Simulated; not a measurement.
# Ga2Cu: structure types compared, part 4 of 4

2 trial structures of Ga2Cu are relaxed, then compared.

DFT PBE, scalar-relativistic, plane waves, PAW.

## 8. The relaxation (candidate B)

Contents of input.yaml:

```yaml
crystal:
  lattice:
    - [-1.6733072633, 1.6733072633, 4.1048318802]
    - [1.6733072633, -1.6733072633, 4.1048318802]
    - [1.6733072633, 1.6733072633, -4.1048318802]
  atoms:
    - { symbol: Ga, position: [0.665, 0.665, 0.0] }
    - { symbol: Ga, position: [0.335, 0.335, 0.0] }
    - { symbol: Cu, position: [0.0, 0.0, 0.0] }
basis:
  ecutwfc: 420
kpoints:
  mp_grid: { grid: [20, 20, 20] }
hamiltonian:
  xc: pbe
scf:
  occupations: { method: gaussian, width: 0.1 }
output:
  forces: true
  stress: true
  eigenvalues: true
  write_density: true
  write_potential: true
  elf: true
  volumetric_format: npy
relax:
  adjacent_minimum: "off"
  f_tol: 0.01
  max_steps: 80
  cell: { stress_tol: 0.05 }
```

On the command line:

```sh
$ dft run input.yaml --threads 1 --pin off --max-ram 2560MiB --backend cpu --events-out ev --progress --plain --runs-dir out
```

The program printed:

```text
Warning: RAYON_NUM_THREADS=1 ignored (pool sized by the plan → 1); use --threads N
Engine: dft, aarch64-unknown-linux-gnu
Pseudopotentials: kind: paw
Pseudopotential: Ga, paw, valence charge 13, recommended cutoff 420 eV (normal), Ga.paw
Pseudopotential: Cu, paw, valence charge 19, recommended cutoff 420 eV (normal), Cu.paw
Functional definition: PBE
  parameter kappa = 0.804
  parameter beta = 0.06672455060314922
  exchange = pbe_x(kappa = kappa, mu = beta*pi^2/3)
  correlation = pbe_c(beta = beta)
Crystal: 3 atoms, lattice volume = 45.973 Å³
Basis set: ecut = 420 eV, 897 PW (Γ), exchange–correlation on 64×64×64 points (8 copies of the dense FFT grid, shifted against one another)
Bands: 27, of which v1, the nominal top of the filled ones, is band 23 counted from 1 (22 counted from 0)
Symmetry: 16 space group operations
Space group: I4/mmm (ITA 139), of the structure as read, at distance tolerance 3.6e-5 Å
k-points: 641 of 8000
Non-local potential: Ga, projectors of the file, l = 0: 2, l = 1: 2, l = 2: 3, l = 3: 1
Non-local potential: Cu, projectors of the file, l = 0: 3, l = 1: 2, l = 2: 3, l = 3: 1
PAW form: soft (Blöchl's): semilocal exchange-correlation on the pseudo side does not see the compensation charge
PAW one-centre angular grid: Ga, 590 points (default); XC on 64 Gauss nodes
PAW one-centre angular grid: Cu, 590 points (default); XC on 64 Gauss nodes
Initial density: superposition of atomic densities (neutral atoms: chi_scale 0, normalization atom), corrected by the library's trained network
Initial wavefunctions: pseudopotential atomic-orbital guess
Functional: x = pbe(κ = 0.804, μ = 0.2195149727645171), c = pbe(β = 0.06672455060314922)
SCF iter   1: F=—  HF=-14191.039120 eV  |F-HF|=—  |Δ(HF+E_count)|=         —  Δρ=1.22e-3  dr2=3.23e-4  ethr=1.77e-3  ⟨swp⟩=5.1  Hψ=61814  notcnv=0
preconditioner: auto → Kerker (q_TF=auto, 2.719 Å⁻¹)  [metal: Δε(μ)=0.002 eV  Ē_g=13.955 eV  σ=0.100 eV  W_gap=0.01  n_scr=14 (ndim 8)  ℏωp=33.3 eV  f_vac=0.000  D(μ)=1.16/eV (n_scr^D=10)]
SCF iter   2: F=—  HF=-14191.039096 eV  |F-HF|=—  |Δ(HF+E_count)|=   2.40e-5  Δρ=7.12e-4  dr2=1.25e-4  ethr=7.18e-7  ⟨swp⟩=2.0  Hψ=37008  notcnv=0
SCF iter   3: F=—  HF=-14191.039140 eV  |F-HF|=—  |Δ(HF+E_count)|=   4.38e-5  Δρ=2.30e-4  dr2=2.82e-5  ethr=2.77e-7  ⟨swp⟩=2.0  Hψ=22494  notcnv=0
SCF iter   4: F=—  HF=-14191.039131 eV  |F-HF|=—  |Δ(HF+E_count)|=   8.66e-6  Δρ=8.02e-5  dr2=3.27e-6  ethr=6.27e-8  ⟨swp⟩=2.4  Hψ=25267  notcnv=0
SCF iter   5: F=—  HF=-14191.039132 eV  |F-HF|=—  |Δ(HF+E_count)|=   4.68e-7  Δρ=2.25e-5  dr2=3.92e-7  ethr=7.26e-9  ⟨swp⟩=2.5  Hψ=23015  notcnv=0
SCF iter   6: F=-14191.039132 eV  HF=-14191.039132 eV  |F-HF|=3.21e-8  |Δ(HF+E_count)|=   1.03e-7  Δρ=8.44e-6  dr2=3.29e-8  ethr=2.22e-10  ⟨swp⟩=8.9  Hψ=118352  notcnv=0
SCF 1 converged in 6 iterations: F = -14191.039132 eV  dr2 = 3.29e-8
relax step   1: F+E_penalty+E_count = -14191.03913165 eV  Δ(F+E_penalty+E_count) = +0.000e0 eV  max|allowed force component| = 2.254e-1 eV/Å  Δτ_max = 0.0000 Å  P = +2.143 GPa  Ω = 45.973 Å³  (6 SCF iters, dr2 threshold 1.00e-7 eV, accepted)
Crystal: 3 atoms, lattice volume = 47.242 Å³
Basis set: ecut = 420 eV, 917 PW (Γ), exchange–correlation on 64×64×64 points (8 copies of the dense FFT grid, shifted against one another)
Initial density: handed on by an earlier stage of this run
Initial wavefunctions: those handed on with the density
iter 1 solved again at ethr=4.70e-5 eV; its pass at ethr=3.10e-3 eV (dr2=2.11e-2 eV) is discarded
SCF iter   1: F=—  HF=-14191.069662 eV  |F-HF|=—  |Δ(HF+E_count)|=         —  Δρ=7.18e-3  dr2=2.13e-2  ethr=4.70e-5  ⟨swp⟩=2.0  Hψ=87842  notcnv=0
preconditioner: auto → Kerker (q_TF=auto, 2.706 Å⁻¹)  [metal: Δε(μ)=0.007 eV  Ē_g=13.848 eV  σ=0.100 eV  W_gap=0.04  n_scr=14 (ndim 8)  ℏωp=32.9 eV  f_vac=0.000  D(μ)=1.13/eV (n_scr^D=10)]
SCF iter   2: F=—  HF=-14191.066808 eV  |F-HF|=—  |Δ(HF+E_count)|=   2.85e-3  Δρ=1.74e-3  dr2=2.26e-3  ethr=4.70e-5  ⟨swp⟩=2.0  Hψ=20363  notcnv=0
SCF iter   3: F=—  HF=-14191.066206 eV  |F-HF|=—  |Δ(HF+E_count)|=   6.02e-4  Δρ=1.25e-3  dr2=1.20e-3  ethr=5.01e-6  ⟨swp⟩=2.0  Hψ=21567  notcnv=0
SCF iter   4: F=—  HF=-14191.066019 eV  |F-HF|=—  |Δ(HF+E_count)|=   1.87e-4  Δρ=3.77e-4  dr2=6.77e-5  ethr=2.66e-6  ⟨swp⟩=2.0  Hψ=21231  notcnv=0
SCF iter   5: F=—  HF=-14191.066055 eV  |F-HF|=—  |Δ(HF+E_count)|=   3.60e-5  Δρ=2.76e-4  dr2=2.21e-5  ethr=1.50e-7  ⟨swp⟩=2.0  Hψ=29373  notcnv=0
SCF iter   6: F=—  HF=-14191.066024 eV  |F-HF|=—  |Δ(HF+E_count)|=   3.19e-5  Δρ=5.94e-5  dr2=2.08e-6  ethr=4.92e-8  ⟨swp⟩=2.0  Hψ=28073  notcnv=0
SCF iter   7: F=-14191.066025 eV  HF=-14191.066025 eV  |F-HF|=9.98e-8  |Δ(HF+E_count)|=   1.53e-6  Δρ=2.20e-5  dr2=1.79e-7  ethr=6.67e-10  ⟨swp⟩=7.3  Hψ=135652  notcnv=0
SCF 2 converged in 7 iterations: F = -14191.066025 eV  dr2 = 1.79e-7
relax step   2: F+E_penalty+E_count = -14191.06602495 eV  Δ(F+E_penalty+E_count) = -2.689e-2 eV  max|allowed force component| = 1.362e-2 eV/Å  Δτ_max = 0.0176 Å  P = -0.087 GPa  Ω = 47.242 Å³  energy of the carried Pulay correction = -5.597e-4 eV  (7 SCF iters, dr2 threshold 3.00e-7 eV, accepted)
Crystal: 3 atoms, lattice volume = 47.674 Å³
Basis set: ecut = 420 eV, 925 PW (Γ), exchange–correlation on 64×64×64 points (8 copies of the dense FFT grid, shifted against one another)
iter 1 solved again at ethr=5.83e-6 eV; its pass at ethr=3.10e-3 eV (dr2=2.62e-3 eV) is discarded
SCF iter   1: F=—  HF=-14191.081043 eV  |F-HF|=—  |Δ(HF+E_count)|=         —  Δρ=2.65e-3  dr2=2.69e-3  ethr=5.83e-6  ⟨swp⟩=2.1  Hψ=101867  notcnv=0
preconditioner: auto → Kerker (q_TF=auto, 2.702 Å⁻¹)  [metal: Δε(μ)=0.004 eV  Ē_g=13.804 eV  σ=0.100 eV  W_gap=0.02  n_scr=14 (ndim 8)  ℏωp=32.7 eV  f_vac=0.000  D(μ)=1.22/eV (n_scr^D=10)]
SCF iter   2: F=—  HF=-14191.080703 eV  |F-HF|=—  |Δ(HF+E_count)|=   3.40e-4  Δρ=1.23e-3  dr2=6.53e-4  ethr=5.83e-6  ⟨swp⟩=1.9  Hψ=18850  notcnv=0
SCF iter   3: F=—  HF=-14191.080605 eV  |F-HF|=—  |Δ(HF+E_count)|=   9.77e-5  Δρ=5.51e-4  dr2=1.70e-4  ethr=1.45e-6  ⟨swp⟩=2.0  Hψ=20296  notcnv=0
SCF iter   4: F=—  HF=-14191.080587 eV  |F-HF|=—  |Δ(HF+E_count)|=   1.83e-5  Δρ=1.94e-4  dr2=1.17e-5  ethr=3.78e-7  ⟨swp⟩=2.0  Hψ=22027  notcnv=0
SCF iter   5: F=—  HF=-14191.080586 eV  |F-HF|=—  |Δ(HF+E_count)|=   4.14e-7  Δρ=3.04e-5  dr2=4.06e-7  ethr=2.60e-8  ⟨swp⟩=2.7  Hψ=31644  notcnv=0
SCF iter   6: F=-14191.080586 eV  HF=-14191.080586 eV  |F-HF|=1.26e-7  |Δ(HF+E_count)|=   1.14e-7  Δρ=2.18e-5  dr2=1.62e-7  ethr=6.67e-10  ⟨swp⟩=11.0  Hψ=156891  notcnv=0
SCF 3 converged in 6 iterations: F = -14191.080586 eV  dr2 = 1.62e-7
  Residual-converged pass: ⟨swp⟩=1.1  Hψ=19952  notcnv=0  max |occ|·‖R‖ = 7.1e-9 eV (tolerance 1.0e-8 eV)  dr2=1.62e-7  dr2_onsite=1.86e-7  max |Δocc| = 4.6e-10
relax step   3: F+E_penalty+E_count = -14191.08058618 eV  Δ(F+E_penalty+E_count) = -1.456e-2 eV  max|allowed force component| = 1.372e-1 eV/Å  Δτ_max = 0.0011 Å  P = -0.808 GPa  Ω = 47.674 Å³  energy of the carried Pulay correction = -7.468e-4 eV  (6 SCF iters, dr2 threshold 3.00e-7 eV, accepted)
[... from here on, the SCF cycles and remarks between the steps are left out ...]
relax step   4: F+E_penalty+E_count = -14191.13036846 eV  Δ(F+E_penalty+E_count) = -4.978e-2 eV  max|allowed force component| = 1.922e-1 eV/Å  Δτ_max = 0.0212 Å  P = -1.134 GPa  Ω = 47.813 Å³  energy of the carried Pulay correction = -8.065e-4 eV  (7 SCF iters, dr2 threshold 3.00e-7 eV, accepted)
relax step   5: F+E_penalty+E_count = -14191.10463544 eV  Δ(F+E_penalty+E_count) = +2.573e-2 eV  max|allowed force component| = 5.613e-2 eV/Å  Δτ_max = 0.0195 Å  P = +1.368 GPa  Ω = 47.735 Å³  energy of the carried Pulay correction = -7.731e-4 eV  (8 SCF iters, dr2 threshold 3.00e-7 eV, rejected (line search))
relax step   6: F+E_penalty+E_count = -14191.14190357 eV  Δ(F+E_penalty+E_count) = -1.154e-2 eV  max|allowed force component| = 1.794e-3 eV/Å  Δτ_max = 0.0177 Å  P = -0.470 GPa  Ω = 47.469 Å³  energy of the carried Pulay correction = -6.581e-4 eV  (10 SCF iters, accepted)
relax step   7: F+E_penalty+E_count = -14191.14532781 eV  Δ(F+E_penalty+E_count) = -3.424e-3 eV  max|allowed force component| = 5.772e-3 eV/Å  Δτ_max = 0.0018 Å  P = +0.061 GPa  Ω = 47.405 Å³  energy of the carried Pulay correction = -6.304e-4 eV  (6 SCF iters, dr2 threshold 3.00e-7 eV, accepted)
relax step   8: F+E_penalty+E_count = -14191.14537357 eV  Δ(F+E_penalty+E_count) = -4.576e-5 eV  max|allowed force component| = 4.798e-4 eV/Å  Δτ_max = 0.0005 Å  P = -0.006 GPa  Ω = 47.408 Å³  energy of the carried Pulay correction = -6.318e-4 eV  (6 SCF iters, dr2 threshold 1.41e-7 eV, accepted)
relax step   9: F+E_penalty+E_count = -14191.14678795 eV  Δ(F+E_penalty+E_count) = -1.414e-3 eV  max|allowed force component| = 1.102e-3 eV/Å  Δτ_max = 0.0000 Å  P = +0.085 GPa  Ω = 47.408 Å³  stress off target by 1.42e-1 GPa  SCF on the basis re-selected at this cell (its energy is not comparable with the rows above)  (9 SCF iters)
relax step  10: F+E_penalty+E_count = -14191.14679185 eV  Δ(F+E_penalty+E_count) = -3.897e-6 eV  max|allowed force component| = 6.332e-4 eV/Å  Δτ_max = 0.0002 Å  P = -0.019 GPa  Ω = 47.506 Å³  energy of the carried Pulay correction = -4.558e-5 eV  (6 SCF iters, dr2 threshold 5.04e-8 eV, accepted)
iter 1 solved again at ethr=4.94e-9 eV; its pass at ethr=3.10e-3 eV (dr2=2.22e-6 eV) is discarded
SCF iter   1: F=—  HF=-14191.146835 eV  |F-HF|=—  |Δ(HF+E_count)|=         —  Δρ=1.58e-5  dr2=6.83e-9  ethr=4.94e-9  ⟨swp⟩=3.7  Hψ=116536  notcnv=0
preconditioner: auto → Kerker (q_TF=auto, 2.704 Å⁻¹)  [metal: Δε(μ)=0.003 eV  Ē_g=13.977 eV  σ=0.100 eV  W_gap=0.02  n_scr=14 (ndim 8)  ℏωp=32.8 eV  f_vac=0.000  D(μ)=0.76/eV (n_scr^D=2)]
SCF iter   2: F=—  HF=-14191.146836 eV  |F-HF|=—  |Δ(HF+E_count)|=   1.62e-7  Δρ=8.95e-6  dr2=7.41e-9  ethr=1.52e-11  ⟨swp⟩=2.0  Hψ=31510  notcnv=0
SCF iter   3: F=—  HF=-14191.146836 eV  |F-HF|=—  |Δ(HF+E_count)|=   1.03e-7  Δρ=4.36e-6  dr2=2.52e-9  ethr=1.52e-11  ⟨swp⟩=2.0  Hψ=23715  notcnv=0
SCF iter   4: F=—  HF=-14191.146836 eV  |F-HF|=—  |Δ(HF+E_count)|=   3.04e-8  Δρ=7.65e-7  dr2=1.38e-10  ethr=5.59e-12  ⟨swp⟩=2.3  Hψ=28664  notcnv=0
SCF iter   5: F=—  HF=-14191.146836 eV  |F-HF|=—  |Δ(HF+E_count)|=  5.46e-10  Δρ=3.78e-7  dr2=7.14e-11  ethr=1.00e-12  ⟨swp⟩=2.1  Hψ=21692  notcnv=0
SCF iter   6: F=-14191.146836 eV  HF=-14191.146836 eV  |F-HF|=7.28e-12  |Δ(HF+E_count)|=  3.27e-11  Δρ=2.26e-7  dr2=1.46e-11  ethr=1.00e-12  ⟨swp⟩=4.5  Hψ=82630  notcnv=0
SCF 11 converged in 6 iterations: F = -14191.146836 eV  dr2 = 1.46e-11
relax step  11: F+E_penalty+E_count = -14191.14683579 eV  Δ(F+E_penalty+E_count) = -4.394e-5 eV  max|allowed force component| = 6.305e-4 eV/Å  Δτ_max = 0.0000 Å  P = -0.021 GPa  Ω = 47.506 Å³  stress off target by 2.48e-2 GPa  SCF on the basis re-selected at this cell (its energy is not comparable with the rows above)  (6 SCF iters)
basis re-selected at this cell: Δ(F+E_penalty+E_count) = -4.394e-5 eV, ΔP = -0.002 GPa vs the last step (what re-selecting the basis moved, of the pressure what is left beyond the Pulay correction that the steps carried, after the strain that the cell walked since its last selection, with what the two solves' SCF thresholds leave and, on support functions, any second-order correction that the steps lacked; it is no measure of the basis error at this ecutwfc). This SCF's stress stands 2.48e-2 GPa from its target on what of the cell is left free (relax.cell.stress_tol is 5.00e-2 GPa) and its largest allowed force component is 6.30e-4 eV/Å (relax.f_tol is 1.00e-2 eV/Å): within both
SCF converged after 6 iterations
Free energy (F): -14191.146836 eV
Harris-Foulkes:  -14191.146836 eV  (|F-HF|=7.28e-12)
Internal energy: -14191.143053 eV  (E = F + TS)
E sigma→0 (E₀):  -14191.144944 eV
Entropy (-TS):   -0.003783 eV (-1.261 meV/atom)
Fermi energy:    12.190414 eV
--- Per-component energies (eV) ---
  E_band       = -468.837168
  E_kinetic    = 530.535938
  E_local      = -8161.547905  (includes V_loc(G=0)·N_el)
  E_nonlocal   = 1238.724676
  E_hartree    = 3713.986679
  E_xc         = -227.725124
  E_vxc        = -231.401927  (∫ρ·V_xc dr)
  E_paw        = -5639.597014  (= ΣΔE_a)
  E_vpaw       = -1273.121669  (= ΣTr[D̂ρ^β])
  E_aug_tail   = 0.000115  (compensation charges beyond the density's cutoff)
  E_ewald      = -5645.520419
  E_smearing   = -0.003783  (= −TS)
  E_closure    = 0.000000  (closes the sum)
  Σ components = -14191.146836   (vs F -14191.146836, Δ=0.00e0)
--- Forces (eV/Å), atoms counted from 1 ---
  atom   1  Ga    -0.00000000    -0.00000000    -0.00063048
  atom   2  Ga     0.00000000     0.00000000     0.00063048
  atom   3  Cu     0.00000000     0.00000000    -0.00000000
  max |Σ_I F_I| component: 6.51e-19 eV/Å
--- Stress (GPa, compression-positive) ---
       -0.024825       0.000000      -0.000000
        0.000000      -0.024825       0.000000
       -0.000000      -0.000000      -0.012657
  P = ⅓ Tr σ = -0.0208 GPa (-0.208 kbar)
--- Band table (eV; the first three rows and the last of 641) ---
  k-point 0: bands = ["-100.8890", "-58.3581", "-58.2189", "-58.2189", "-3.0365", "-3.0251", "-2.9975", "-2.8834", "-2.8834", "-2.8011", "-2.7909", "-2.7909", "-2.7590", "-2.6973", "0.8649", "7.9980", "8.6897", "8.6897", "8.8073", "9.1263", "12.4608", "13.1050", "14.4863", "15.1451", "15.1451", "16.1031", "16.1031"]
  k-point 1: bands = ["-100.8891", "-58.3581", "-58.2189", "-58.2189", "-3.0401", "-3.0272", "-2.9939", "-2.8858", "-2.8789", "-2.8056", "-2.7999", "-2.7908", "-2.7504", "-2.6913", "0.9243", "8.0155", "8.6732", "8.6743", "8.8127", "9.1122", "12.5311", "13.0331", "13.6836", "14.8901", "15.6046", "15.8787", "16.0580"]
  k-point 2: bands = ["-100.8890", "-58.3581", "-58.2189", "-58.2189", "-3.0537", "-3.0267", "-2.9831", "-2.8920", "-2.8690", "-2.8302", "-2.7971", "-2.7908", "-2.7425", "-2.6752", "1.1023", "8.0646", "8.6238", "8.6329", "8.8298", "9.0671", "12.5824", "12.7927", "12.8962", "14.3308", "15.1037", "15.3388", "17.3254"]
  k-point 640: bands = ["-100.8890", "-58.3581", "-58.2188", "-58.2188", "-3.1377", "-3.0373", "-2.9947", "-2.9544", "-2.9544", "-2.7677", "-2.7249", "-2.6965", "-2.6965", "-2.6576", "3.1843", "4.1757", "8.6152", "8.7512", "8.9836", "8.9836", "9.1306", "12.0957", "12.0957", "13.5908", "17.4581", "22.5796", "22.5826"]
--- Relaxed structure (9 steps of the walk, 8 accepted, 2 SCFs on fresh bases) ---
  F+E_penalty+E_count = -14191.14683579 eV   max|allowed force component| = 6.305e-4 eV/Å   (the final SCF, on the basis selected at the relaxed cell)
  cell:  # Å, volume = 47.5061 Å³
    - [-1.7892564607148567, 1.7892564607148567, 3.7097475719721125]
    - [1.7892564607148567, -1.7892564607148567, 3.7097475719721125]
    - [1.7892564607148567, 1.7892564607148567, -3.7097475719721125]
  atoms:
    - { symbol: Ga, position: [0.6676322050850898, 0.6676322050850898, -2.934694052906969e-35] }
    - { symbol: Ga, position: [0.33236779491491014, 0.33236779491491014, -1.8311271328396593e-35] }
    - { symbol: Cu, position: [-4.226052434313791e-19, -4.226052434313791e-19, -2.750043971567921e-35] }
```

It took 11 min on 1 thread of Arm Neoverse V1, shared host; peak memory 0.91 GiB.

Step by step:

| step | E - E(step 1) (eV/cell) | largest force component (eV/Å) | pressure (GPa) | volume (Å³) |
| --- | --- | --- | --- | --- |
| 1 | 0.0000 | 0.2254 | 2.14 | 45.97 |
| 2 | -0.0269 | 0.0136 | -0.09 | 47.24 |
| 3 | -0.0415 | 0.1372 | -0.81 | 47.67 |
| 4 | -0.0912 | 0.1922 | -1.13 | 47.81 |
| 5 | -0.0655 | 0.0561 | 1.37 | 47.73 |
| 6 | -0.1028 | 0.0018 | -0.47 | 47.47 |
| 7 | -0.1062 | 0.0058 | 0.06 | 47.40 |
| 8 | -0.1062 | 0.0005 | -0.01 | 47.41 |
| 9 | -0.1077 | 0.0011 | 0.09 | 47.41 |
| 10 | -0.1077 | 0.0006 | -0.02 | 47.51 |
| 11 | -0.1077 | 0.0006 | -0.02 | 47.51 |

Step 1 is the start. Steps 9, 11 each repeat the geometry before them on a plane-wave basis chosen anew, so the energy can jump there without any move. Step 5 was tried and not accepted.

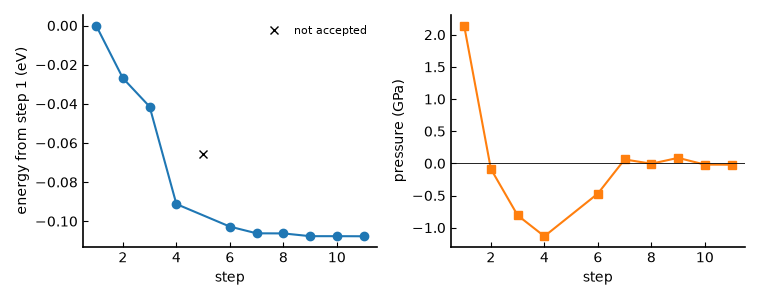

Energy and pressure along the relaxation.

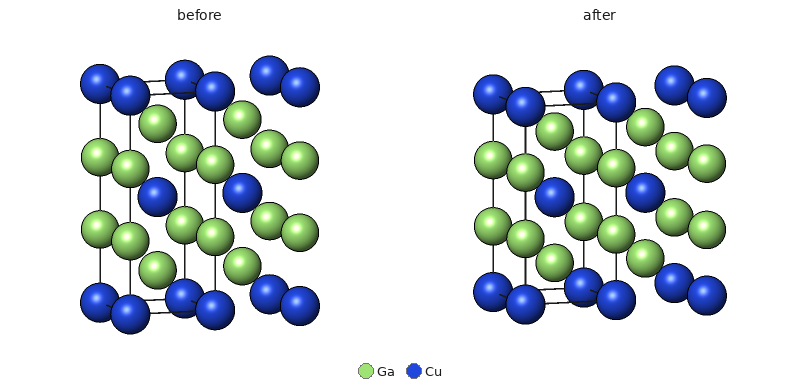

The structure before (left) and after (right) the relaxation, drawn at the same scale.

Lengths and angles in the start's conventional setting:

|  | before | after | change |
| --- | --- | --- | --- |
| a (Å) | 3.347 | 3.579 | +6.9 % |
| b (Å) | 3.347 | 3.579 | +6.9 % |
| c (Å) | 8.210 | 7.419 | -9.6 % |
| volume (Å³/atom) | 15.32 | 15.84 | +3.3 % |
| shortest distance (Å) | 2.709 | 2.466 | -9.0 % |
| space group (0.01 Å) | I4/mmm | I4/mmm | same |

The run keeps the 16 symmetry operations of the start, so it could not have lowered the symmetry.

The maps below are laid out on this run's own conventional cell (a, b, c = 3.579, 3.579, 7.419 Å).

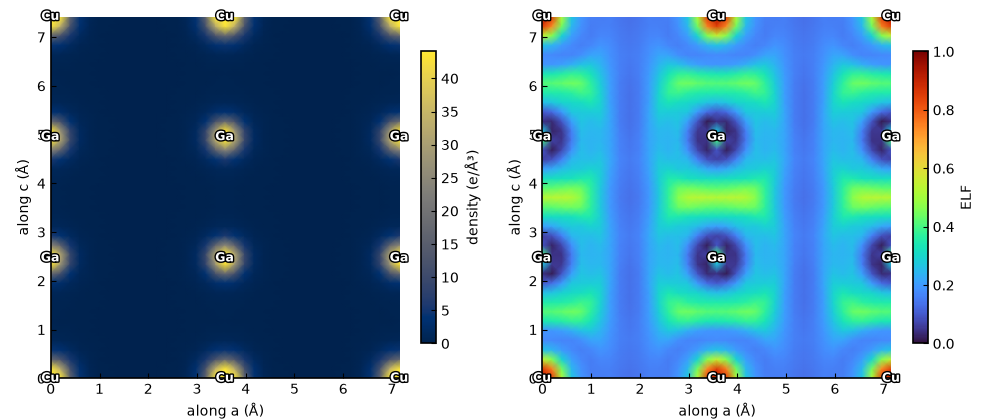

Density (left) and ELF (right) in a lattice plane of the grid's cell (edges 3.58 and 7.42 Å, at 0.000 of the third edge), which holds Ga and Cu. Only atoms in the plane are labelled; the density scale stops at 44.06 e/Å³. Both are smooth fields of the valence electrons: close to the nuclei they are not physical.

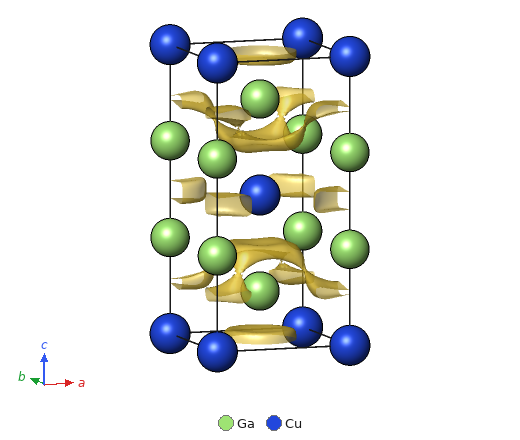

Surface of ELF = 0.40, drawn in one cell.

Outside the cores ELF peaks at 0.54 between the atoms, 1.3 Å from Ga; 0.45 beside Ga, off the lines to its neighbours, 1.3 Å from Ga.

## 9. Results

This closing draws on all 4 parts.

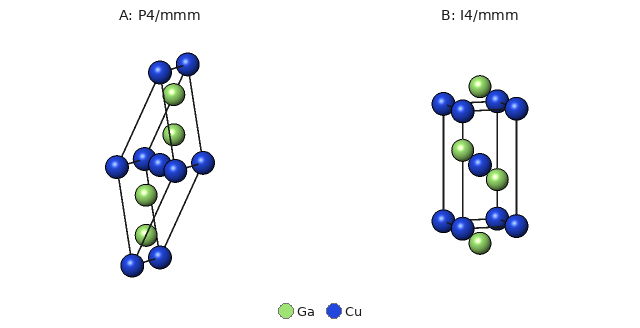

The relaxed structures, one cell each, at one scale.

Formation energies count from the elements, computed with the same settings in runs not shown here.

```
candidate                                                  start  space group at the end  atoms  volume (Å³/atom)  energy above the lowest (meV/atom)  gap on the mesh (eV)  formation energy (eV/atom)
        A  structure reported for this formula (P4/mmm, No. 123)                  P4/mmm      3             15.95                                 0.0                  0.00                      -0.079
        B                    MoSi2 (C11b) type (I4/mmm, No. 139)                  I4/mmm      3             15.84                               102.6                  0.00                      +0.023
```

**Reading.** A (P4/mmm) is lowest, 103 meV/atom under B. The ranking holds among these candidates alone. With -0.08 eV/atom the lowest lies under the elements, which doesn't yet make it stable against other compounds of them.
